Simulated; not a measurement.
# How many bands does the GW gap of Si3N4 (I-43d) need?, part 2 of 2

Aim: see how the G0W0 gap of Si3N4 (I-43d) on LDA moves with empty bands and screening cutoff, and what each rung costs.

G0W0 on LDA, plane waves, PAW. Known limits of the many-body steps: not at the basis limit; coarse k mesh.

So far. Step 4 (623 empty bands, screening to 160 eV): Against the run with 4×4×4 mesh, 289 empty bands, screening to 96 eV, the gap moves by +0.18 eV. Step 5 (Changing the k mesh: 2×2×2 mesh, 289 empty bands …): Against the run with 4×4×4 mesh, 289 empty bands, screening to 96 eV, the gap moves by +0.56 eV, while the start moved by +0.51 eV. A band edge is found at another k point on this mesh.

### Step 6. Changing the frequency model: 4×4×4 mesh, 289 empty bands, screening to 96 eV, plasmon pole

A plasmon pole stands in for the full frequency dependence of the screening; this run shows what that costs in accuracy.

The input, input.yaml:

```yaml
crystal:
  lattice:
    - [-3.23735, 3.23735, 3.23735]
    - [3.23735, -3.23735, 3.23735]
    - [3.23735, 3.23735, -3.23735]
  atoms:
    - { symbol: Si, position: [0.25, 0.125, 0.875] }
    - { symbol: Si, position: [0.875, 0.25, 0.125] }
    - { symbol: Si, position: [0.75, 0.375, 0.625] }
    - { symbol: Si, position: [0.625, 0.75, 0.375] }
    - { symbol: Si, position: [0.125, 0.875, 0.25] }
    - { symbol: Si, position: [0.375, 0.625, 0.75] }
    - { symbol: "N", position: [0.5628, 0.5628, 0.5628] }
    - { symbol: "N", position: [0.4372, 0.5, 0.0] }
    - { symbol: "N", position: [0.5, 0.0, 0.9372] }
    - { symbol: "N", position: [0.0, 0.4372, 0.5] }
    - { symbol: "N", position: [0.9372, 0.5, 0.0] }
    - { symbol: "N", position: [0.0628, 0.0628, 0.0628] }
    - { symbol: "N", position: [0.0, 0.9372, 0.5] }
    - { symbol: "N", position: [0.5, 0.0, 0.4372] }
kpoints:
  mp_grid: { grid: [4, 4, 4] }
hamiltonian:
  xc: lda
scf:
  occupations: { method: fixed }
gw:
  n_empty_bands: 289
  ecut_chi: 96
  qp_bands: [v4, c4]
  qp_kpoints: band_edges
  screening: { model: godby_needs }
```

Command:

```sh
dft run input.yaml --threads 3 --pin off --max-ram 92160MiB --backend cuda --events-out ev --progress --plain --runs-dir out --devices 1 --max-vram 13GiB
```

Numbers of over 12 decimals in the logs are rounded to 6 here.

Output:

```text
GPUs: using 1 of 1 available (devices: 1).
[...]
GPU FFT provider: cuFFT
GPU libraries: cuBLAS 13.8.2, cuFFT 12.4.0, cuSOLVER 12.3.4
Crystal: 14 atoms, lattice volume = 135.715 Å³
Basis set: ecut = 420 eV, 2659 PW (Γ)
Bands: 46, of which v1, the nominal top of the filled ones, is band 32 counted from 1 (31 counted from 0)
Symmetry: 24 space group operations
[...]
k-points: 8 of 64 (time reversal used)
[...]
0    36     13.6164    -8.8396    -4.3340   -14.3851  0.8295    14.8347    14.8281  root
[...]
7    33     14.2965    -6.8548    -4.5609   -12.5598  0.8344    15.4469    15.4406  root
     7    34     14.2965    -6.8548    -4.5609   -12.5598  0.8344    15.4469    15.4406  root
     7    35     14.2965    -6.8548    -4.5609   -12.5598  0.8344    15.4469    15.4406  root
     7    36     14.2965    -6.8548    -4.5609   -12.5598  0.8344    15.4469    15.4406  root
[key lines of the parts left out:]
SCF converged after 6 iterations
Free energy (F): -6659.503748 eV
Fermi energy:    9.041826 eV
```

Elapsed: 29 s, on 1 × NVIDIA H100 80GB HBM3 (shared by 6 runs) with 3 threads of AMD EPYC 7R13 (Zen 3), shared host; peak memory 1.8 GiB; 36 s of CPU time.

Numbers from this step:

```yaml
bands_summed: 321
plasmon_pole_fit_frequency: 25.50 eV
rpa_eps_infinity_on_this_mesh_eigenvalues: 4.559, 4.559, 4.559
plane_waves_in_the_screening_matrix: 321
g0w0_gap_on_the_mesh: 5.391 eV
k_of_the_valence_top: 0, 0, -0.5
k_of_the_conduction_bottom: 0.25, 0.25, -0.25
starting_gap_on_the_mesh: 3.949 eV
least_direct_g0w0_gap_on_the_computed_points: 5.652 eV
```

Against the run with 4×4×4 mesh, 289 empty bands, screening to 96 eV, the gap moves by −0.03 eV.

### Step 7. Changing the files: 4×4×4 mesh, 289 empty bands, screening to 96 eV, hard PAW files

Other atomic data (hard PAW) test the pseudisation: the cutoff goes from 420 to 870 eV, with the same valence electrons.

Edit input.yaml of step 6 so:

```diff
@@ -24,2 +24,3 @@
   xc: lda
+  pseudopotentials: { kind: paw, source: dft }
 scf:
@@ -31,2 +32,2 @@
   qp_kpoints: band_edges
-  screening: { model: godby_needs }
+  screening: { model: contour_deformation }
```

Output:

```text
GPUs: using 1 of 1 available (devices: 1).
[...]
GPU FFT provider: cuFFT
GPU libraries: cuBLAS 13.8.2, cuFFT 12.4.0, cuSOLVER 12.3.4
Crystal: 14 atoms, lattice volume = 135.715 Å³
Basis set: ecut = 870 eV, 7935 PW (Γ)
Bands: 46, of which v1, the nominal top of the filled ones, is band 32 counted from 1 (31 counted from 0)
Symmetry: 24 space group operations
[...]
k-points: 8 of 64 (time reversal used)
[...]
0    36     13.6184    -8.7813    -4.3647   -14.3470  0.8229    14.8293    14.8193  root
[...]
7    33     14.2970    -6.7939    -4.5998   -12.5239  0.8263    15.4370    15.4273  root
     7    34     14.2970    -6.7939    -4.5998   -12.5239  0.8263    15.4370    15.4273  root
     7    35     14.2970    -6.7939    -4.5998   -12.5239  0.8263    15.4370    15.4273  root
     7    36     14.2970    -6.7939    -4.5998   -12.5239  0.8263    15.4370    15.4273  root
[key lines of the parts left out:]
SCF converged after 8 iterations
Free energy (F): -6659.128265 eV
Fermi energy:    9.046729 eV
```

It took 23 s on 1 × NVIDIA H100 80GB HBM3 (shared by 6 runs) with 3 threads; peak memory 1.8 GiB.

This step gave:

| Property | Result |
| --- | --- |
| bands summed | 321 |
| RPA ε∞ on this mesh (eigenvalues) | 4.557, 4.557, 4.557 |
| plane waves in the screening matrix | 321 |
| G0W0 gap on the mesh | 5.415 eV |
| k of the valence top | 0, 0, -0.5 |
| k of the conduction bottom | 0.25, 0.25, -0.25 |
| starting gap on the mesh | 3.942 eV |
| least direct G0W0 gap on the computed points | 5.681 eV |

Against the run with 4×4×4 mesh, 289 empty bands, screening to 96 eV, the gap moves by −0.002 eV.

### Step 8. The runs together

Times are wall times on 1 × NVIDIA H100 80GB HBM3 (shared by 6 runs) with 3 threads of AMD EPYC 7R13 (Zen 3), shared host, good to a factor of about two.

| mesh | files | frequency | bands summed | cutoff (eV) | start (eV) | G0W0 (eV) | time | host memory (GiB) |
| --- | --- | --- | --- | --- | --- | --- | --- | --- |
| 4×4×4 | default PAW | contour deformation | 134 | 48 | 3.949 | 5.299 | 13 s | 1.1 |
| 4×4×4 | default PAW | contour deformation | 321 | 96 | 3.949 | 5.416 | 22 s | 1.4 |
| 4×4×4 | default PAW | contour deformation | 655 | 160 | 3.949 | 5.598 | 41 s | 2.0 |
| 2×2×2 | default PAW | contour deformation | 321 | 96 | 4.461 | 5.980 | 9.3 s | 1.1 |
| 4×4×4 | default PAW | plasmon pole | 321 | 96 | 3.949 | 5.391 | 29 s | 1.8 |
| 4×4×4 | hard PAW | contour deformation | 321 | 96 | 3.942 | 5.415 | 23 s | 1.8 |

The parts of the quasiparticle energy at the two band edges (eV; QP = start + Σx + Σc − Vxc):

| run | edge | start | Σx | Σc | Vxc | Z | QP |
| --- | --- | --- | --- | --- | --- | --- | --- |
| 134 bands | valence top | 9.04 | -21.80 | 3.91 | -17.94 | 0.80 | 9.09 |
| 134 bands | conduction bottom | 12.99 | -6.77 | -3.96 | -12.13 | 0.84 | 14.39 |
| 321 bands | valence top | 9.04 | -21.80 | 3.44 | -17.94 | 0.79 | 8.62 |
| 321 bands | conduction bottom | 12.99 | -6.77 | -4.32 | -12.13 | 0.83 | 14.03 |
| 655 bands | valence top | 9.04 | -21.80 | 3.12 | -17.94 | 0.78 | 8.30 |
| 655 bands | conduction bottom | 12.99 | -6.77 | -4.45 | -12.13 | 0.83 | 13.90 |

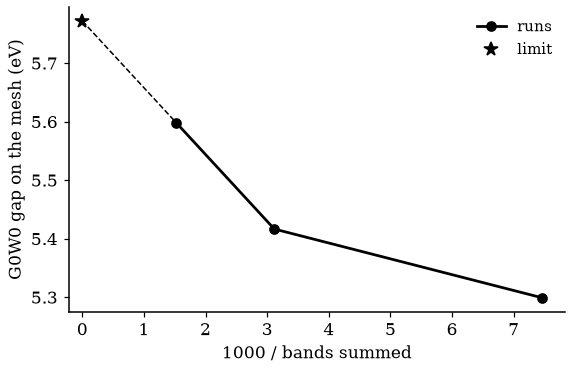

The gap against one over the number of bands; the dashed line carries the two highest rungs to the limit.

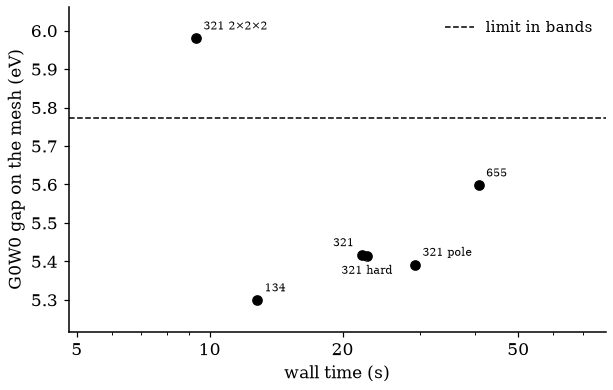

Result against wall time.

### Step 9. Summary of results

```
134 bands, 48 eV                    : 5.299 eV
321 bands, 96 eV                    : 5.416 eV
655 bands, 160 eV                   : 5.598 eV
estimated limit in bands and cutoff : 5.77 eV
mesh and start                      : 4×4×4, LDA
```

What this shows: A line in one over the bands through the two highest rungs gives 5.77 eV, +0.17 eV from the top rung; the pair below gives 5.50 eV, so the estimate is still climbing. The rungs stand 0.47 eV (134 bands), 0.36 eV (321 bands) and 0.17 eV (655 bands) from it. From 134 to 655 bands the gap moves by +0.30 eV while the time grows 3.2-fold. Σc changes by −0.79 eV at the valence top and −0.49 eV at the conduction bottom, so the levels themselves move more than the gap between them. On the 2×2×2 mesh in place of 4×4×4 the gap differs by +0.56 eV, of which +0.51 eV is already in the start. The plasmon-pole model gives −0.03 eV against contour deformation, 2 % of the correction, and saved no time in this program. Hard PAW files move the gap by −0.002 eV at equal bands and cutoff, −0.01 eV of it in the start. The 4×4×4 mesh misses a band edge: over a band path and its finer mesh (run apart) the LDA gap is 3.92 eV, so the G0W0 gap over the zone may lie about 0.03 eV below its value on the mesh.

[Paths, hosts, dates, memory and timing lines, banners, echoed tables and standing remarks are left out of the program output.]

[Logs are printed without paths, hosts, clocks, repeated set-up lines and the standing remarks that a program may print on its own settings, such as how far it seeks lower states.]

[Runs of the session that timed out or met a known fault of the program may be left out.]

[Cells called generated may have been cut or substituted from an entry of the Crystallography Open Database or the Materials Project.]

[Hosts, paths, dates, database ids (printed as entryN), source tags and the programs' standing remarks are cut or masked in the printed files.]
